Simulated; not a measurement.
**How many bands does the GW gap of LiMgN (Pnma) need?**

How do accuracy and time trade against each other in G0W0 on LiMgN (Pnma)?

Method: G0W0 on LDA, plane waves, PAW.

**1. The starting structure**

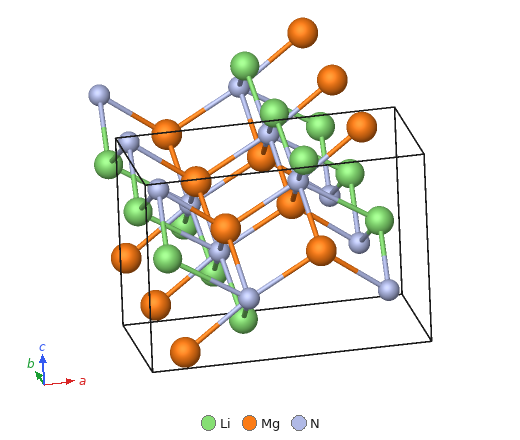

The starting structure, seen slightly off an axis (lithium green, magnesium orange, nitrogen light blue). 1×3×1 cells are drawn.

As a file:

```cif
data_structure
_symmetry_space_group_name_H-M 'Pnma'
_symmetry_Int_Tables_number 62
_cell_length_a 7.1586
_cell_length_b 3.5069
_cell_length_c 5.0142
_cell_angle_alpha 90.000
_cell_angle_beta 90.000
_cell_angle_gamma 90.000
_cell_volume 125.88
loop_
_atom_site_label
_atom_site_type_symbol
_atom_site_symmetry_multiplicity
_atom_site_Wyckoff_symbol
_atom_site_fract_x
_atom_site_fract_y
_atom_site_fract_z
_atom_site_occupancy
Li1 Li 4 c 0.09480 0.25000 0.52810 1
Mg1 Mg 4 c 0.14420 0.25000 0.02030 1
N1 N 4 c 0.37920 0.25000 0.26900 1
```

The cell and positions come from the Crystallography Open Database and are kept as given unless a step says otherwise. The default PAW set here is soft_2. Its files were made with PBE.

**2. 113 empty bands, screening to 54 eV**

Now the one-shot GW correction: screening in the RPA, then the self-energy of the levels asked for.

File input.yaml:

```yaml
crystal:
  lattice:
    - [7.1586, 0.0, 0.0]
    - [0.0, 3.50691, 0.0]
    - [0.0, 0.0, 5.01424]
  atoms:
    - { symbol: Li, position: [0.0948, 0.25, 0.5281] }
    - { symbol: Li, position: [0.4052, 0.75, 0.0281] }
    - { symbol: Li, position: [0.5948, 0.25, 0.9719] }
    - { symbol: Li, position: [0.9052, 0.75, 0.4719] }
    - { symbol: Mg, position: [0.1442, 0.25, 0.0203] }
    - { symbol: Mg, position: [0.3558, 0.75, 0.5203] }
    - { symbol: Mg, position: [0.6442, 0.25, 0.4797] }
    - { symbol: Mg, position: [0.8558, 0.75, 0.9797] }
    - { symbol: "N", position: [0.3792, 0.25, 0.269] }
    - { symbol: "N", position: [0.1208, 0.75, 0.769] }
    - { symbol: "N", position: [0.8792, 0.25, 0.231] }
    - { symbol: "N", position: [0.6208, 0.75, 0.731] }
kpoints:
  mp_grid: { grid: [2, 4, 4] }
hamiltonian:
  xc: lda
scf:
  occupations: { method: fixed }
gw:
  n_empty_bands: 113
  ecut_chi: 54
  qp_bands: [v4, c4]
  qp_kpoints: band_edges
  screening: { model: contour_deformation }
```

Started as:

```sh
> dft run input.yaml --threads 3 --pin off --max-ram 92160MiB --backend cuda --events-out ev --progress --plain --runs-dir out --devices 1 --max-vram 13GiB
```

Numbers of over 12 decimals in the logs are rounded to 6 here.

Log:

```text
GPUs: using 1 of 1 available (devices: 1).
Engine: dft, x86_64-unknown-linux-gnu
Pseudopotentials: kind: paw
Pseudopotential: Li, paw, valence charge 3, recommended cutoff 420 eV (normal), Li.paw
Pseudopotential: Mg, paw, valence charge 10, recommended cutoff 420 eV (normal), Mg.paw
Pseudopotential: N, paw, valence charge 5, recommended cutoff 420 eV (normal), N.paw
Functional definition: SPW92
  exchange = slater_x
  correlation = pw_c
device memory: the entry about to start is reckoned to put 2.0 GiB on a device that reports 38.8 GiB free (of which the cap on the GPU budget leaves the run 13.0 GiB)
GPU FFT provider: cuFFT
GPU libraries: cuBLAS 13.8.2, cuFFT 12.4.0, cuSOLVER 12.3.4
Crystal: 12 atoms, lattice volume = 125.880 Å³
Basis set: ecut = 420 eV, 2469 PW (Γ)
Bands: 48, of which v1, the nominal top of the filled ones, is band 36 counted from 1 (35 counted from 0)
Symmetry: 8 space group operations
Space group: Pnma (ITA 62), of the structure as read, at distance tolerance 5.0e-5 Å
k-points: 18 of 32
Non-local potential: Li, projectors of the file, l = 0: 3, l = 1: 2, l = 2: 1
Non-local potential: Mg, projectors of the file, l = 0: 3, l = 1: 2, l = 2: 1
Non-local potential: N, projectors of the file, l = 0: 2, l = 1: 2, l = 2: 1
PAW form: soft (Blöchl's): semilocal exchange-correlation on the pseudo side does not see the compensation charge
PAW frozen core: Mg, regenerated for the run's functional, and the local potential with it (the file was generated under x = pbe(κ = 0.804, μ = 0.219515), c = pbe(β = 0.066725))
PAW frozen core: N, regenerated for the run's functional, and the local potential with it (the file was generated under x = pbe(κ = 0.804, μ = 0.219515), c = pbe(β = 0.066725))
PAW one-centre angular grid: Li, 110 points (default); XC on 64 Gauss nodes
PAW one-centre angular grid: Mg, 110 points (default); XC on 64 Gauss nodes
PAW one-centre angular grid: N, 110 points (default); XC on 64 Gauss nodes
Initial density: superposition of atomic densities (neutral atoms: chi_scale 0, normalization atom), corrected by the library's trained network
Initial wavefunctions: pseudopotential atomic-orbital guess
GPU buffer pool allocated for 41472 grid points (all kernels)
GPU transforms: local potential and band sums: pruned to the plane-wave sphere, on 48×24×36
Functional: x = slater, c = lda
SCF iter   1: F=—  HF=-9917.791338 eV  |F-HF|=—  |Δ(HF+E_count)|=         —  Δρ=1.08e-2  dr2=1.25e-1  ethr=1.77e-3  ⟨swp⟩=4.7  Hψ=2914  notcnv=0  defer=162
preconditioner: auto → Resta (q_TF=auto, 2.486 Å⁻¹)  ε∞=3.8  [insulator: Δε(μ)=2.198 eV  Ē_g=11.210 eV  n_scr=32 (ndim 8)  ℏωp=18.7 eV  f_vac=0.000  ε∞_Penn≈3.8]
SCF iter   2: F=—  HF=-9917.731103 eV  |F-HF|=—  |Δ(HF+E_count)|=   6.02e-2  Δρ=3.73e-3  dr2=5.62e-3  ethr=1.74e-4  ⟨swp⟩=3.0  Hψ=1710  notcnv=0  defer=171
SCF iter   3: F=—  HF=-9917.725369 eV  |F-HF|=—  |Δ(HF+E_count)|=   5.73e-3  Δρ=1.30e-3  dr2=1.96e-3  ethr=7.81e-6  ⟨swp⟩=2.0  Hψ=1429  notcnv=0  defer=173
SCF iter   4: F=—  HF=-9917.724801 eV  |F-HF|=—  |Δ(HF+E_count)|=   5.67e-4  Δρ=3.89e-4  dr2=1.15e-4  ethr=2.72e-6  ⟨swp⟩=2.0  Hψ=1347  notcnv=0  defer=171
SCF iter   5: F=—  HF=-9917.724787 eV  |F-HF|=—  |Δ(HF+E_count)|=   1.41e-5  Δρ=5.59e-5  dr2=4.59e-6  ethr=1.60e-7  ⟨swp⟩=2.0  Hψ=1026  notcnv=0  defer=131
SCF iter   6: F=—  HF=-9917.724787 eV  |F-HF|=—  |Δ(HF+E_count)|=   1.01e-7  Δρ=1.29e-5  dr2=2.99e-7  ethr=6.37e-9  ⟨swp⟩=2.0  Hψ=1297  notcnv=0  defer=130
SCF iter   7: F=-9917.724787 eV  HF=-9917.724787 eV  |F-HF|=2.29e-10  |Δ(HF+E_count)|=   2.40e-8  Δρ=1.58e-6  dr2=3.33e-9  ethr=1.39e-10  ⟨swp⟩=11.1  Hψ=3691  notcnv=0
SCF 1 converged in 7 iterations: F = -9917.724787 eV  dr2 = 3.33e-9
  greatest PAW one-centre occupation: 1.000 electrons in one spin orbital (limit 2), on the Mg atom at site 7 (counted from 0), in its partial waves of l = 1
device memory: the entry about to start is reckoned to put 2.4 GiB on a device that reports 37.4 GiB free (of which the cap on the GPU budget leaves the run 13.0 GiB)
NSCF: frozen V_eff on 18 k-points
the band table was solved once the SCF had ended and its energy, with any forces and stress, was formed, with the checks that follow a solve (3127 applications of the Hamiltonian). They found nothing against the state; the energy, forces and stress were not computed again (output.eigenvalues in the input reference)
device memory: the entry about to start is reckoned to put 3.9 GiB on a device that reports 37.5 GiB free (of which the cap on the GPU budget leaves the run 13.0 GiB)
NSCF: frozen V_eff on 18 k-points
G₀W₀ screening: q 1/18
[... further progress lines ...]
SCF converged after 7 iterations
Free energy (F): -9917.724787 eV
Harris-Foulkes:  -9917.724787 eV  (|F-HF|=2.29e-10)
Internal energy: -9917.724787 eV  (E = F + TS)
E sigma→0 (E₀):  -9917.724787 eV
Fermi energy:    5.729095 eV
--- Per-component energies (eV) ---
  E_band       = -1607.504625
  E_kinetic    = 918.545295
  E_local      = -7385.651061  (includes V_loc(G=0)·N_el)
  E_nonlocal   = 438.247150
  E_hartree    = 2585.462409
  E_xc         = -402.192181
  E_vxc        = -517.901696  (∫ρ·V_xc dr)
  E_paw        = -1626.342649  (= ΣΔE_a)
  E_vpaw       = -231.668871  (= ΣTr[D̂ρ^β])
  E_aug_tail   = 0.000385  (compensation charges beyond the density's cutoff)
  E_ewald      = -4446.716229
  E_core_change = 0.922094  (= ΣΔE_core)
  E_smearing   = -0.000000  (= −TS)
  E_closure    = -0.000000  (closes the sum)
  Σ components = -9917.724787   (vs F -9917.724787, Δ=0.00e0)
--- Band table (eV; the first three rows and the last of 18) ---
  k-point 0: bands = [... 32 lower, 5.3813, 5.6470, 5.6475, 5.7291, 8.0697, 8.0962, 11.1716, 11.3609, ... 8 higher]
  k-point 1: bands = [... 32 lower, 5.2078, 5.3637, 5.4035, 5.4928, 8.6522, 8.9595, 11.3440, 11.7789, ... 8 higher]
  k-point 2: bands = [... 32 lower, 5.2998, 5.2998, 5.3741, 5.3741, 9.5812, 9.5812, 11.7009, 11.7009, ... 8 higher]
  k-point 17: bands = [... 32 lower, 4.8504, 4.8504, 4.8504, 4.8504, 11.0319, 11.0319, 11.0319, 11.0319, ... 8 higher]
--- G₀W₀: contour deformation, 6 samples at zero and on the imaginary axis and 1 off it, 32 q-points, 113 empty bands' worth ---
  eigenvalues of the whole cell's RPA ε∞ on this k-mesh (on a slab, of 1 + 4πα/V) = 4.9338, 5.1493, 5.4814; static W/v taken at q = 0 is 0.190848
  bands read: the sum over 149 bands ends inside a degenerate multiplet in 14 slots, whose members it reads at an even weight; the widest, k=15: bands 149 to 152 (counted from 1) at 1/4 each
  gw.qp_kpoints: band_edges: 14 of 18 stored k-points solved, in 1 pass; an edge of the gap read off the rows below is read off those points alone
    valence top: of the k-points left out ik 5 came nearest to being solved in a further pass, in band 35 (counted from 1, as in the quasiparticle table): it holds the edge there only if its correction is more favourable than any solved in that band by at least 0.548 eV; those differ by 0.225 eV
    conduction bottom: of the k-points left out ik 12 came nearest to being solved in a further pass, in band 37 (counted from 1, as in the quasiparticle table): it holds the edge there only if its correction is more favourable than any solved in that band by at least 1.539 eV; those differ by 0.446 eV
    ik  band        ε_KS         Σx   Σc(E_QP)       V_xc       Z   E_QP_lin       E_QP  E_QP is
     0    33      5.3813   -20.1892     3.6014   -16.4609  0.7405     5.2540     5.2543  root
     0    34      5.6470   -20.1993     3.4348   -16.7185  0.7435     5.6010     5.6010  root
     0    35      5.6475   -20.1224     3.4240   -16.6557  0.7441     5.6048     5.6048  root
     0    36      5.7291   -20.3281     3.5271   -16.7488  0.7435     5.6768     5.6768  root
     0    37      8.0697    -5.0210    -3.5514    -9.2497  0.8008     8.7533     8.7470  root
     0    38      8.0962    -8.5142    -3.3542   -12.6176  0.7909     8.8530     8.8454  root
     0    39     11.1716    -8.1550    -4.1075   -13.4492  0.7507    12.3938    12.3583  root
     0    40     11.3609    -6.6450    -4.1633   -11.8551  0.7581    12.4344    12.4077  root
     1    33      5.2078   -20.0359     3.6378   -16.2559  0.7388     5.0652     5.0656  root
     1    34      5.3637   -20.1908     3.6125   -16.4515  0.7403     5.2366     5.2369  root
     1    35      5.4035   -19.9710     3.4675   -16.4051  0.7419     5.3050     5.3052  root
     1    36      5.4928   -20.1027     3.5543   -16.4485  0.7418     5.3927     5.3930  root
     1    37      8.6522    -5.5540    -3.6064    -9.9127  0.7945     9.4132     9.4046  root
     1    38      8.9595    -9.3367    -3.2862   -13.5526  0.7799     9.9025     9.8891  root
     1    39     11.3440    -7.8287    -4.2122   -13.2061  0.7555    12.5431    12.5092  root
     1    40     11.7789    -6.8166    -4.3297   -12.2124  0.7516    12.8726    12.8451  root
     2    33      5.2998   -20.1451     3.6306   -16.3830  0.7396     5.1681     5.1684  root
     2    34      5.2998   -20.1451     3.6306   -16.3830  0.7396     5.1681     5.1684  root
     2    35      5.3741   -19.8852     3.4715   -16.2954  0.7417     5.2556     5.2559  root
     2    36      5.3741   -19.8852     3.4715   -16.2954  0.7417     5.2556     5.2559  root
     2    37      9.5812    -7.7502    -3.6112   -12.3199  0.7772    10.5566    10.5398  root
     2    38      9.5812    -7.7502    -3.6112   -12.3199  0.7772    10.5566    10.5398  root
     2    39     11.7009    -7.3097    -4.3313   -12.7459  0.7759    12.8313    12.8059  root
     2    40     11.7009    -7.3097    -4.3313   -12.7459  0.7759    12.8313    12.8059  root
[...]
15    33      4.5559   -18.9091     3.5045   -15.1368  0.7354     4.2865     4.2881  root
    15    34      4.5559   -18.9091     3.5045   -15.1368  0.7354     4.2865     4.2881  root
    15    35      4.5559   -18.9091     3.5045   -15.1368  0.7354     4.2865     4.2881  root
    15    36      4.5559   -18.9091     3.5045   -15.1368  0.7354     4.2865     4.2881  root
    15    37      9.4946    -6.0841    -3.6639   -10.5963  0.7868    10.3552    10.3429  root
    15    38      9.4946    -6.0841    -3.6639   -10.5963  0.7868    10.3552    10.3429  root
    15    39      9.4946    -6.0841    -3.6639   -10.5963  0.7868    10.3552    10.3429  root
    15    40      9.4946    -6.0841    -3.6639   -10.5963  0.7868    10.3552    10.3429  root
```

The job ended after 18 s (1 × NVIDIA H100 80GB HBM3 (shared by 6 runs) with 3 threads of AMD EPYC 7R13 (Zen 3), shared host; peak memory 1.2 GiB; 23 s of CPU time).

The column dr2 measures how far the density is from self-consistency, as an energy; F and HF (Harris–Foulkes) agree once it is small.

This step gave:

| Property | Result |
| --- | --- |
| bands summed | 149 |
| RPA ε∞ on this mesh (eigenvalues) | 4.934, 5.149, 5.481 |
| plane waves in the screening matrix | 111 |
| q-points in the mesh | 32 |
| G0W0 gap on the mesh | 3.070 eV |
| k of the valence top | 0, 0, 0 |
| k of the conduction bottom | 0, 0, 0 |
| starting gap on the mesh | 2.341 eV |
| Z at the valence top | 0.7435 |
| Z at the conduction bottom | 0.8008 |
| least direct G0W0 gap on the computed points | 3.070 eV |

The gap on the mesh goes from 2.34 eV to 3.07 eV, a correction of +0.73 eV. Between the two edge states, bare exchange in place of the xc potential would open the gap by 7.81 eV, and correlation takes back 7.08 eV.

**3. 320 empty bands, screening to 108 eV**

Bands and screening cutoff are moved together, since each hides the error of the other.

Edit input.yaml of step 2 so:

```diff
@@ -25,4 +25,4 @@
 gw:
-  n_empty_bands: 113
-  ecut_chi: 54
+  n_empty_bands: 320
+  ecut_chi: 108
   qp_bands: [v4, c4]
```

Log:

```text
GPUs: using 1 of 1 available (devices: 1).
[...]
GPU FFT provider: cuFFT
GPU libraries: cuBLAS 13.8.2, cuFFT 12.4.0, cuSOLVER 12.3.4
Crystal: 12 atoms, lattice volume = 125.880 Å³
Basis set: ecut = 420 eV, 2469 PW (Γ)
Bands: 48, of which v1, the nominal top of the filled ones, is band 36 counted from 1 (35 counted from 0)
Symmetry: 8 space group operations
[...]
k-points: 18 of 32
[...]
GPU buffer pool allocated for 41472 grid points (all kernels)
[...]
SCF iter   1: F=—  HF=-9917.791338 eV  |F-HF|=—  |Δ(HF+E_count)|=         —  Δρ=1.08e-2  dr2=1.25e-1  ethr=1.77e-3  ⟨swp⟩=4.7  Hψ=2914  notcnv=0  defer=162
[...]
SCF iter   7: F=-9917.724787 eV  HF=-9917.724787 eV  |F-HF|=2.29e-10  |Δ(HF+E_count)|=   2.40e-8  Δρ=1.58e-6  dr2=3.33e-9  ethr=1.39e-10  ⟨swp⟩=11.1  Hψ=3691  notcnv=0
SCF 1 converged in 7 iterations: F = -9917.724787 eV  dr2 = 3.33e-9
[...]
NSCF: frozen V_eff on 18 k-points
[...]
G₀W₀ screening: q 1/18
[... further progress lines ...]
SCF converged after 7 iterations
Free energy (F): -9917.724787 eV
[...]
Internal energy: -9917.724787 eV  (E = F + TS)
E sigma→0 (E₀):  -9917.724787 eV
Fermi energy:    5.729095 eV
[...]
--- Band table (eV; the first three rows and the last of 18) ---
  k-point 0: bands = [... 32 lower, 5.3813, 5.6470, 5.6475, 5.7291, 8.0697, 8.0962, 11.1716, 11.3609, ... 8 higher]
  k-point 1: bands = [... 32 lower, 5.2078, 5.3637, 5.4035, 5.4928, 8.6522, 8.9595, 11.3440, 11.7789, ... 8 higher]
  k-point 2: bands = [... 32 lower, 5.2998, 5.2998, 5.3741, 5.3741, 9.5812, 9.5812, 11.7009, 11.7009, ... 8 higher]
  k-point 17: bands = [... 32 lower, 4.8504, 4.8504, 4.8504, 4.8504, 11.0319, 11.0319, 11.0319, 11.0319, ... 8 higher]
[...]
0    33      5.3813   -20.1892     3.2188   -16.4609  0.7350     4.8667     4.8718  root
     0    34      5.6470   -20.1993     3.0314   -16.7185  0.7373     5.1940     5.1976  root
     0    35      5.6475   -20.1224     3.0166   -16.6557  0.7379     5.1939     5.1974  root
     0    36      5.7291   -20.3281     3.1163   -16.7488  0.7376     5.2622     5.2660  root
     0    37      8.0697    -5.0210    -3.6863    -9.2497  0.8009     8.6160     8.6121  root
     0    38      8.0962    -8.5142    -3.4839   -12.6176  0.7868     8.7205     8.7157  root
     0    39     11.1716    -8.1550    -4.4006   -13.4492  0.7477    12.0836    12.0652  root
     0    40     11.3609    -6.6450    -4.4209   -11.8551  0.7567    12.1640    12.1500  root
[...]
15    37      9.4946    -6.0841    -3.8585   -10.5963  0.7858    10.1551    10.1483  root
    15    38      9.4946    -6.0841    -3.8585   -10.5963  0.7858    10.1551    10.1483  root
    15    39      9.4946    -6.0841    -3.8585   -10.5963  0.7858    10.1551    10.1483  root
    15    40      9.4946    -6.0841    -3.8585   -10.5963  0.7858    10.1551    10.1483  root
```

Wall time 21 s (1 × NVIDIA H100 80GB HBM3 (shared by 6 runs) with 3 threads); peak memory 1.6 GiB; 40 s of CPU time.

Numbers from this step:

```
bands summed                                 : 356
RPA ε∞ on this mesh (eigenvalues)            : 4.858, 5.064, 5.393
plane waves in the screening matrix          : 313
q-points in the mesh                         : 32
G0W0 gap on the mesh                         : 3.346 eV
k of the valence top                         : 0, 0, 0
k of the conduction bottom                   : 0, 0, 0
starting gap on the mesh                     : 2.341 eV
Z at the valence top                         : 0.7376
Z at the conduction bottom                   : 0.8009
least direct G0W0 gap on the computed points : 3.346 eV
```

Against the run with 2×4×4 mesh, 113 empty bands, screening to 54 eV, the gap moves by +0.28 eV.

**4. 690 empty bands, screening to 180 eV**

Edit input.yaml of step 3 so:

```diff
@@ -25,4 +25,4 @@
 gw:
-  n_empty_bands: 320
-  ecut_chi: 108
+  n_empty_bands: 690
+  ecut_chi: 180.0
   qp_bands: [v4, c4]
```

Log:

```text
GPUs: using 1 of 1 available (devices: 1).
[...]
GPU FFT provider: cuFFT
GPU libraries: cuBLAS 13.8.2, cuFFT 12.4.0, cuSOLVER 12.3.4
Crystal: 12 atoms, lattice volume = 125.880 Å³
Basis set: ecut = 420 eV, 2469 PW (Γ)
Bands: 48, of which v1, the nominal top of the filled ones, is band 36 counted from 1 (35 counted from 0)
Symmetry: 8 space group operations
[...]
k-points: 18 of 32
[...]
0    40     11.3609    -6.6450    -4.5515   -11.8551  0.7554    12.0295    12.0194  root
[...]
15    37      9.4946    -6.0841    -3.9445   -10.5963  0.7851    10.0672    10.0623  root
    15    38      9.4946    -6.0841    -3.9445   -10.5963  0.7851    10.0672    10.0623  root
    15    39      9.4946    -6.0841    -3.9445   -10.5963  0.7851    10.0672    10.0623  root
    15    40      9.4946    -6.0841    -3.9445   -10.5963  0.7851    10.0672    10.0623  root
[key lines of the parts left out:]
SCF converged after 7 iterations
Free energy (F): -9917.724787 eV
Fermi energy:    5.729095 eV
```

It took 75 s on 1 × NVIDIA H100 80GB HBM3 (shared by 6 runs) with 3 threads; peak memory 2.9 GiB; 2.4 min of CPU time.

Numbers from this step:

```
bands summed                                 : 726
RPA ε∞ on this mesh (eigenvalues)            : 4.832, 5.037, 5.364
plane waves in the screening matrix          : 699
G0W0 gap on the mesh                         : 3.547 eV
k of the valence top                         : 0, 0, 0
k of the conduction bottom                   : 0, 0, 0
starting gap on the mesh                     : 2.341 eV
least direct G0W0 gap on the computed points : 3.547 eV
```

Against the run with 2×4×4 mesh, 320 empty bands, screening to 108 eV, the gap moves by +0.20 eV.

**5. Changing the k mesh: 2×4×2 mesh, 320 empty bands, screening to 108 eV**

A second mesh at equal bands and cutoff isolates the sampling error. Bands and cutoff differ from the step before, so it is read against an earlier run that matches them.

Edit input.yaml of step 4 so:

```diff
@@ -19,3 +19,3 @@
 kpoints:
-  mp_grid: { grid: [2, 4, 4] }
+  mp_grid: { grid: [2, 4, 2] }
 hamiltonian:
@@ -25,4 +25,4 @@
 gw:
-  n_empty_bands: 690
-  ecut_chi: 180.0
+  n_empty_bands: 320
+  ecut_chi: 108
   qp_bands: [v4, c4]
```

Log:

```text
GPUs: using 1 of 1 available (devices: 1).
[...]
GPU FFT provider: cuFFT
GPU libraries: cuBLAS 13.8.2, cuFFT 12.4.0, cuSOLVER 12.3.4
Crystal: 12 atoms, lattice volume = 125.880 Å³
Basis set: ecut = 420 eV, 2469 PW (Γ)
Bands: 48, of which v1, the nominal top of the filled ones, is band 36 counted from 1 (35 counted from 0)
Symmetry: 8 space group operations
[...]
k-points: 12 of 16
[...]
0    40     11.3614    -6.5985    -4.4974   -11.8538  0.7479    12.1332    12.1194  root
[...]
11    37     11.0327    -6.3549    -4.3040   -11.3918  0.7613    11.7792    11.7656  root
    11    38     11.0327    -6.3549    -4.3040   -11.3918  0.7613    11.7792    11.7656  root
    11    39     11.0327    -6.3549    -4.3040   -11.3918  0.7613    11.7792    11.7656  root
    11    40     11.0327    -6.3549    -4.3040   -11.3918  0.7613    11.7792    11.7656  root
[key lines of the parts left out:]
SCF converged after 7 iterations
Free energy (F): -9917.719906 eV
Fermi energy:    5.728857 eV
```

It took 14 s on 1 × NVIDIA H100 80GB HBM3 (shared by 6 runs) with 3 threads; peak memory 1.4 GiB.

This step gave:

- bands summed: 356
- RPA ε∞ on this mesh (eigenvalues): 5.173, 5.306, 5.670
- plane waves in the screening matrix: 313
- G0W0 gap on the mesh: 3.302 eV
- k of the valence top: 0, 0, 0
- k of the conduction bottom: 0, 0, 0
- starting gap on the mesh: 2.341 eV
- least direct G0W0 gap on the computed points: 3.302 eV

Against the run with 2×4×4 mesh, 320 empty bands, screening to 108 eV, the gap moves by −0.04 eV.

[end of part 1 of 2]

[Paths, hosts, dates, memory and timing lines, banners, echoed tables and standing remarks are left out of the program output.]

[Logs are printed without paths, hosts, clocks, repeated set-up lines and the standing remarks that a program may print on its own settings, such as how far it seeks lower states.]

[Runs of the session that timed out or met a known fault of the program may be left out.]

[Cells called generated may have been cut or substituted from an entry of the Crystallography Open Database or the Materials Project.]

[Hosts, paths, dates, database ids (printed as entryN), source tags and the programs' standing remarks are cut or masked in the printed files.]
